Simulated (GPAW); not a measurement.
## Optical spectrum of CdTe, level by level

Aim: to see which settings the spectrum of CdTe depends on, and what each costs. The cell comes from an older database entry, whose edges can differ from later determinations, mostly by under a per cent.

Program: GPAW 26.7.0. Level of theory: DFT, LDA, plane-wave PAW (GPAW data sets), scalar-relativistic, RPA, optical limit. Results are calculated unless marked as measured.

The database entry behind the starting cell differs from later determinations by our own check (an axis about 1.1 % short against later determinations), so it need not match the best structure at ambient conditions.

## (1) The starting structure

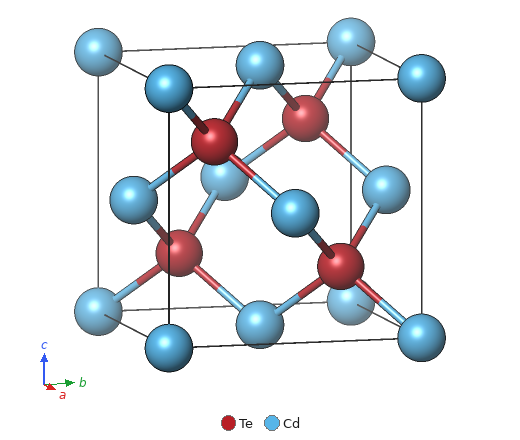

The starting structure, seen slightly off an axis (tellurium red, cadmium blue). This picture shows the conventional cell, with its axes. Bonds to atoms that aren't drawn are left out. Some periodic images of atoms are drawn too.

## (2) Ground state

First the ground state: is it a metal or has it a gap?

This step: DFT, LDA, plane-wave PAW (GPAW data sets), scalar-relativistic, ground state (GPAW 26.7.0).

gs.py

```python
from ase import Atoms
from ase.dft.bandgap import bandgap
from gpaw import GPAW, PW, FermiDirac

atoms = Atoms(['Te', 'Cd'],
              cell=[[0.000000000000, 3.205000000000, 3.205000000000],
                    [3.205000000000, 0.000000000000, 3.205000000000],
                    [3.205000000000, 3.205000000000, 0.000000000000]],
              scaled_positions=[[0.750000000000, 0.750000000000, 0.750000000000],
                                [0.000000000000, 0.000000000000, 0.000000000000]],
              pbc=[True, True, True])
atoms.calc = GPAW(mode=PW(450), xc='LDA', kpts={'size': (6, 6, 6), 'gamma': True},
                  occupations=FermiDirac(0.05), maxiter=150, txt='gs.txt')
print('energy (eV)', atoms.get_potential_energy())
print('Fermi level (eV)', atoms.calc.get_fermi_level())
print('valence electrons', atoms.calc.get_number_of_electrons())
print('gap (eV)', bandgap(atoms.calc, output=None)[0])
print('direct gap (eV)', bandgap(atoms.calc, direct=True, output=None)[0])
atoms.calc.write('gs.gpw')
```

Launch:

```console
$ OMP_NUM_THREADS=1 python gs.py
```

Numbers of over 12 decimals in the logs are rounded to 6 here.

The log of the run:

```text
__  _  _
 | _ |_)|_||  |
 |__||  | ||/\| - 26.7.0

Versions:
  Python: 3.12.14
  ASE:    3.29.0
  Numpy:  2.5.5
  Scipy:  1.18.1
  Libxc:  7.0.0

Input parameters:
  mode=PW(ecut=450.000000),
  kpts=MonkhorstPack(size=(6, 6, 6), gamma=True),
  maxiter=150,
  occupations=Occupations(name='fermi-dirac', width=0.05, fixmagmom=False),
  xc=XC(name='LDA')

Diagonalizing LCAO Hamiltonian
Converting LCAO to pw mode

[...]
|          1 |        -4.573 |     2.000 |
|          2 |        -4.573 |     2.000 |
[...]
|         11 |         8.267 |     0.000 |
|         12 |         8.267 |     0.000 |

Gap: 0.608 eV
Transition (v -> c):
  (s=0, k=0, n=8, [0.00, 0.00, 0.00]) -> (s=0, k=0, n=9, [0.00, 0.00, 0.00])
No difference between direct/indirect transitions

--- standard output ---
energy (eV) -6.296812
Fermi level (eV) 4.109931
valence electrons 18.0
gap (eV) 0.608016
direct gap (eV) 0.608016
[key lines of the parts left out:]
Converged in 8 steps
Free energy:      -6.296825
dipole moment: (-16.657093, -16.657093, -16.657093)  # |e|*Ang
```

Wall time 5.2 s (1 thread of Arm Neoverse V2, shared host); peak memory 0.14 GiB.

This step gave:

| Property | Result |
| --- | --- |
| energy | -6.297 eV |
| Fermi energy | 4.110 eV |
| gap on the k-mesh | 0.6080 eV |
| direct gap on the mesh | 0.6080 eV |
| electrons | 18 |

There is a gap, 0.61 eV on this mesh (points off the mesh can give less), so no carriers' term is needed.

## (3) Bands for the response

At the fixed density, many empty bands are solved on the mesh of the response, since the spectrum sums over them.

This step: DFT, LDA, plane-wave PAW (GPAW data sets), scalar-relativistic, bands at fixed density (GPAW 26.7.0).

nscf.py

```python
from ase.dft.bandgap import bandgap
from gpaw import GPAW, FermiDirac

calc = GPAW('gs.gpw').fixed_density(kpts={'size': (12, 12, 12), 'gamma': True}, nbands=48, convergence={'bands': 42},
                                    occupations=FermiDirac(0.001), txt='nscf.txt')
print('gap (eV)', bandgap(calc, output=None)[0])
print('direct gap (eV)', bandgap(calc, direct=True, output=None)[0])
print('top band over the Fermi level (eV)', min(calc.get_eigenvalues(kpt=k)[41] for k in range(len(calc.get_ibz_k_points()))) - calc.get_fermi_level())
calc.write('full.gpw', mode='all')
```

Launch:

```console
$ OMP_NUM_THREADS=1 python nscf.py
```

The log of the run:

```text
Diagonalizing LCAO Hamiltonian
Converting LCAO to pw mode
convergence criteria:
- Maximum integral of absolute [eigenst]ate change: 4e-08 eV^2 / valence electron
maximum number of iterations: 150

SCF iterations
|iter     |      energy | eigst |  dens |
|iter:   1||             | +3.67 |       |
|iter:   2||             | +2.31 |       |
|iter:   3||             | +1.36 |       |
[...]
|iter:  13||             | -6.40 |       |
|iter:  14||             | -7.02 |       |
|iter:  15||             | -7.50c|       |
SCF steps: 15
  __  _  _
 | _ |_)|_||  |
 |__||  | ||/\| - 26.7.0

Versions:
  Python: 3.12.14
  ASE:    3.29.0
  Numpy:  2.5.5
  Scipy:  1.18.1
  Libxc:  7.0.0

Input parameters:
  mode=PW(ecut=450.000000),
  convergence={'bands': 42},
  gpts=array([24, 24, 24]),
  kpts=MonkhorstPack(size=(12, 12, 12), gamma=True),
  maxiter=150,
  nbands=48,
  occupations=Occupations(name='fermi-dirac', width=0.001, fixmagmom=False),
  parallel={},
  xc=XC(name='LDA')

--- standard output ---
gap (eV) 0.608016
direct gap (eV) 0.608016
top band over the Fermi level (eV) 29.976780
```

Wall time 2.1 min (1 thread); peak memory 0.25 GiB.

## (4) Dielectric function, RPA

Local fields let the induced charge screen the field inside the cell, which as a rule lowers ε, most along directions where the density is uneven.

This step: DFT, LDA, plane-wave PAW (GPAW data sets), scalar-relativistic, RPA, optical limit (GPAW 26.7.0).

df.py

```python
from gpaw.response.df import DielectricFunction

df = DielectricFunction('full.gpw', frequencies={'type': 'nonlinear', 'domega0': 0.03, 'omega2': 8},
                        ecut=50,
                        eta=0.15,
                        nbands=42,
                        txt='df.txt')
for direction in ['x']:
    df.get_dielectric_function(xc='RPA', direction=direction, filename=f'df_{direction}.csv')
```

Launch:

```console
$ OMP_NUM_THREADS=1 python df.py
```

The log of the run:

```text
Using integrator: PointIntegrator
NonLinearFrequencyDescriptor(from 0.000 to 44.848 eV, 451 points)
Nonperiodic BCs:  [False False False]
Using integrator: PointIntegrator
NonLinearFrequencyDescriptor(from 0.000 to 44.848 eV, 451 points)
Nonperiodic BCs:  [False False False]

Calculating chi0 body with:
    Ground state adapter containing:
    Number of spins: 1
    Number of kpoints: 1728
    Number of irreducible kpoints: 72
    Number of completely occupied states: 9
    Number of partially occupied states: 9

    Linear response parametrization:
    q_c: [0.0, 0.0, 0.0]
[...]
Calculating chi0 optical extensions with:
    Ground state adapter containing:
    Number of spins: 1
    Number of kpoints: 1728
    Number of irreducible kpoints: 72
    Number of completely occupied states: 9
    Number of partially occupied states: 9

    Linear response parametrization:
    Number of frequency points: 451
    Planewave cutoff: 50.0
    Number of bands: 42
    Number of planewaves: 59
    Broadening (eta): 0.15
Integrating chi0 head and wings.

Symmetries of q_c:
    Direct symmetries (Uq -> q): 24
    Indirect symmetries (TUq -> q): 24
In total 48 allowed symmetries.

72 groups of equivalent kpoints. 95.833333% reduction.

Integral kind: spectral function wings
```

It took 15 s on 1 thread; peak memory 0.3 GiB.

Read-outs, printed or worked out from the files:

* electronic dielectric constant ε∞, mean over x, y and z (by symmetry where fewer were run): 9.562
* centre of weight of the strongest loss peak in the window: 14.13 eV

The Im ε, E ∥ x has structure finer than the step of the table below, so its rows give means over 2 eV, whole bins alone (the curve runs from 0 to 29.9 eV). Peaks (eV: height): 0.6: 2.69, 3.0: 8.28, 4.4: 13.2, 6.0: 7.01.

Sum at mesh points, not converged in k; values under the direct gap are tails of Lorentzian lines. Table of Im ε, E ∥ x by photon energy; means over each step:

| photon energy (eV) | Im ε, E ∥ x |
| --- | --- |
| 2 | 4.14 |
| 4 | 8.44 |
| 6 | 5.55 |
| 8 | 2.35 |
| 10 | 1.14 |
| 12 | 0.774 |
| 14 | 0.601 |
| 16 | 0.425 |
| 18 | 0.358 |
| 20 | 0.357 |
| 22 | 0.296 |
| 24 | 0.250 |
| 26 | 0.232 |
| 28 | 0.216 |

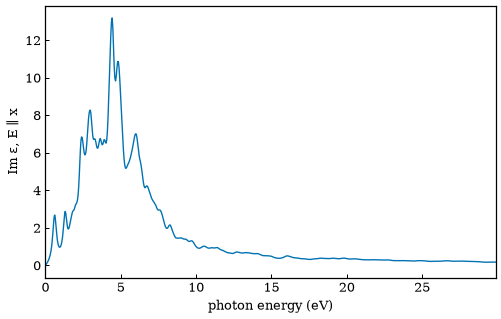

Im ε, E ∥ x, plotted against photon energy.

## (5) Bootstrap kernel with scissors of 1 eV

The bootstrap kernel takes its long-range strength from the dielectric function itself, with no typed parameter.

This step: DFT, LDA, plane-wave PAW (GPAW data sets), scalar-relativistic, linear-response TDDFT with the bootstrap kernel, optical limit (GPAW 26.7.0).

df.py, as its differences from that of step 4:

```diff
@@ -6,4 +6,5 @@
                         nbands=42,
+                        eshift=1,
                         txt='df.txt')
 for direction in ['x']:
-    df.get_dielectric_function(xc='RPA', direction=direction, filename=f'df_{direction}.csv')
+    df.get_dielectric_function(xc='Bootstrap', direction=direction, filename=f'df_{direction}.csv')
```

Launch:

```console
$ OMP_NUM_THREADS=1 python df.py
```

The log of the run:

```text
Using integrator: PointIntegrator
NonLinearFrequencyDescriptor(from 0.000 to 44.848 eV, 451 points)
Nonperiodic BCs:  [False False False]
Using integrator: PointIntegrator
NonLinearFrequencyDescriptor(from 0.000 to 44.848 eV, 451 points)
Nonperiodic BCs:  [False False False]

Calculating chi0 body with:
    Ground state adapter containing:
    Number of spins: 1
    Number of kpoints: 1728
    Number of irreducible kpoints: 72
    Number of completely occupied states: 9
    Number of partially occupied states: 9

    Linear response parametrization:
    q_c: [0.0, 0.0, 0.0]
[...]
Calculating chi0 optical extensions with:
    Ground state adapter containing:
    Number of spins: 1
    Number of kpoints: 1728
    Number of irreducible kpoints: 72
    Number of completely occupied states: 9
    Number of partially occupied states: 9

    Linear response parametrization:
    Number of frequency points: 451
    Planewave cutoff: 50.0
    Number of bands: 42
    Number of planewaves: 59
    Broadening (eta): 0.15
Integrating chi0 head and wings.

Symmetries of q_c:
    Direct symmetries (Uq -> q): 24
    Indirect symmetries (TUq -> q): 24
In total 48 allowed symmetries.

72 groups of equivalent kpoints. 95.833333% reduction.

Integral kind: spectral function wings
```

Run time: 15 s. Hardware: 1 thread; peak memory 0.3 GiB.

Read-outs, printed or worked out from the files:

* electronic dielectric constant ε∞, mean over x, y and z (by symmetry where fewer were run): 8.050
* main peak of Im epsilon, first axis: 5.362 eV
* centre of weight of the strongest loss peak in the window: 15.58 eV

The Im ε has structure finer than the step of the table below, so its rows give means over 2 eV, whole bins alone (the curve runs from 0 to 29.9 eV). Peaks (eV: height): base run 0.6: 2.69, 3.0: 8.28, 4.4: 13.2, 6.0: 7.01; bootstrap kernel with scissors of 1 eV 1.6: 3.59, 3.9: 10.1, 5.4: 14.3, 7.0: 6.57.

The runs together. Table of Im ε by photon energy; means over each step:

| photon energy (eV) | base run | bootstrap kernel with scissors of 1 eV |
| --- | --- | --- |
| 2 | 4.14 | 2.40 |
| 4 | 8.44 | 7.86 |
| 6 | 5.55 | 8.22 |
| 8 | 2.35 | 3.59 |
| 10 | 1.14 | 1.45 |
| 12 | 0.774 | 0.892 |
| 14 | 0.601 | 0.657 |
| 16 | 0.425 | 0.480 |
| 18 | 0.358 | 0.384 |
| 20 | 0.357 | 0.375 |
| 22 | 0.296 | 0.323 |
| 24 | 0.250 | 0.274 |
| 26 | 0.232 | 0.239 |
| 28 | 0.216 | 0.233 |

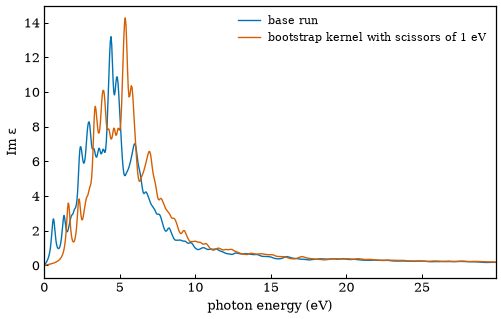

Im ε, plotted against photon energy.

ε∞ goes from 9.56 to 8.05 and the centre of weight of the strongest loss peak goes from 14.1 to 15.6 eV, at about the same cost with the bands' step included (this step alone took 15 s, against 15 s). Kernel and scissors change together here, so their effects are mixed.

## (6) Broadening, 0.5 eV

Only the lines' width or shape changes, not the transitions.

This step: DFT, LDA, plane-wave PAW (GPAW data sets), scalar-relativistic, RPA, optical limit (GPAW 26.7.0).

df.py

```python
from gpaw.response.df import DielectricFunction

df = DielectricFunction('full.gpw', frequencies={'type': 'nonlinear', 'domega0': 0.03, 'omega2': 8},
                        ecut=50,
                        eta=0.5,
                        nbands=42,
                        txt='df.txt')
for direction in ['x']:
    df.get_dielectric_function(xc='RPA', direction=direction, filename=f'df_{direction}.csv')
```

Launch:

```console
$ OMP_NUM_THREADS=1 python df.py
```

The log of the run:

```text
Using integrator: PointIntegrator
NonLinearFrequencyDescriptor(from 0.000 to 44.848 eV, 451 points)
Nonperiodic BCs:  [False False False]
Using integrator: PointIntegrator
NonLinearFrequencyDescriptor(from 0.000 to 44.848 eV, 451 points)
Nonperiodic BCs:  [False False False]

Calculating chi0 body with:
    Ground state adapter containing:
    Number of spins: 1
    Number of kpoints: 1728
    Number of irreducible kpoints: 72
    Number of completely occupied states: 9
    Number of partially occupied states: 9

    Linear response parametrization:
    q_c: [0.0, 0.0, 0.0]
[...]
Calculating chi0 optical extensions with:
    Ground state adapter containing:
    Number of spins: 1
    Number of kpoints: 1728
    Number of irreducible kpoints: 72
    Number of completely occupied states: 9
    Number of partially occupied states: 9

    Linear response parametrization:
    Number of frequency points: 451
    Planewave cutoff: 50.0
    Number of bands: 42
    Number of planewaves: 59
    Broadening (eta): 0.5
Integrating chi0 head and wings.

Symmetries of q_c:
    Direct symmetries (Uq -> q): 24
    Indirect symmetries (TUq -> q): 24
In total 48 allowed symmetries.

72 groups of equivalent kpoints. 95.833333% reduction.

Integral kind: spectral function wings
```

Elapsed: 15 s, on 1 thread; peak memory 0.3 GiB.

This step gave:

```
electronic dielectric constant ε∞, mean over x, y and z (by symmetry where fewer were run) : 8.931
centre of weight of the strongest loss peak in the window                                  : 14.34 eV
```

The Im ε has structure finer than the step of the table below, so its rows give means over 1 eV, whole bins alone (the curve runs from 0 to 29.9 eV). Peaks (eV: height): base run 0.6: 2.69, 3.0: 8.28, 4.4: 13.2, 6.0: 7.01; broadening, 0.5 eV 4.5: 8.43.

The runs together. Im ε against photon energy; means over each step:

| photon energy (eV) | base run | broadening, 0.5 eV |
| --- | --- | --- |
| 1 | 1.87 | 1.70 |
| 2 | 3.81 | 3.66 |
| 3 | 6.89 | 5.98 |
| 4 | 8.28 | 7.25 |
| 5 | 8.24 | 7.28 |
| 6 | 5.99 | 5.43 |
| 7 | 3.70 | 3.73 |
| 8 | 2.30 | 2.42 |
| 9 | 1.45 | 1.63 |
| 10 | 1.09 | 1.22 |
| 11 | 0.950 | 0.999 |
| 12 | 0.734 | 0.813 |
| 13 | 0.683 | 0.712 |
| 14 | 0.609 | 0.628 |
| 15 | 0.465 | 0.511 |
| 16 | 0.447 | 0.461 |
| 17 | 0.366 | 0.401 |
| 18 | 0.359 | 0.379 |
| 19 | 0.370 | 0.379 |
| 20 | 0.363 | 0.363 |
| 21 | 0.317 | 0.328 |
| 22 | 0.298 | 0.303 |
| 23 | 0.271 | 0.279 |
| 24 | 0.247 | 0.257 |
| 25 | 0.243 | 0.245 |
| 26 | 0.225 | 0.233 |
| 27 | 0.235 | 0.232 |
| 28 | 0.220 | 0.217 |
| 29 | 0.186 | 0.191 |

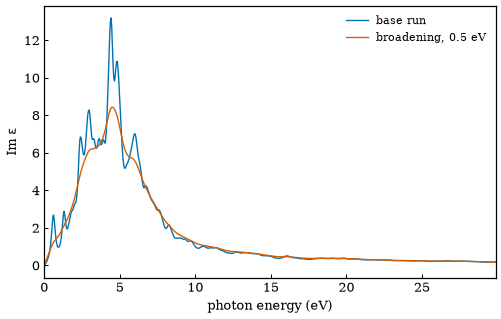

Im ε, plotted against photon energy.

ε∞ goes from 9.56 to 8.93 and the centre of weight of the strongest loss peak goes from 14.1 to 14.3 eV, at about the same cost with the bands' step included (this step alone took 15 s, against 15 s).

[end of part 1 of 2]

[Machine, clock and banner lines and Python warnings are left out of the logs.]

[Logs are printed without paths, hosts, clocks, repeated set-up lines and the standing remarks that a program may print on its own settings, such as how far it seeks lower states.]

[Hosts, paths, dates, database ids (printed as entryN), source tags and the programs' standing remarks are cut or masked in the printed files.]
